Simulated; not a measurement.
# Band structure of BaS by LDA, RPBE and r²SCAN

BaS in the cubic space group Fm3̄m, with a = 6.388 Å. The same cell and path were run with LDA, RPBE and r²SCAN. Each set has its zero at its own valence-band top.

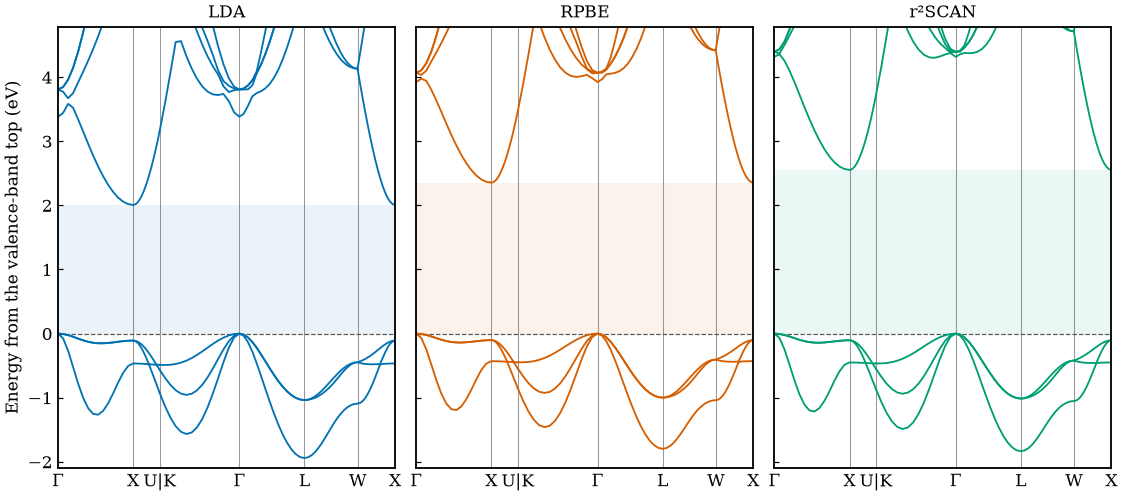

```
functional  gap on the path (eV)  smallest vertical gap (eV)  valence top  conduction bottom
       LDA                  2.01                        2.12            Γ                  X
      RPBE                  2.35                        2.46            Γ                  X
    r²SCAN                  2.55                        2.66            Γ                  X
```

r²SCAN gives the widest gap on this path, 2.55 eV, and LDA the narrowest, 2.01 eV: 0.54 eV apart. Both band edges stay at the same points. The run leaves out spin–orbit coupling, which splits some of these bands by up to a few tenths of an eV.

Unless a measurement is named, the values are calculated.

What the underlying runs cost (SCF, bands and DOS, BaS, 2 atoms, k-mesh 8×8×8, dense mesh 14×14×14), all on 2 threads of Intel Xeon Platinum 8488C (Sapphire Rapids), shared host:

| level | cutoff | wall time |
| --- | --- | --- |
| r2SCAN | 500 eV | 13 s |
| RPBE | 420 eV | 3.1 s |
| LDA | 420 eV | 3.3 s |
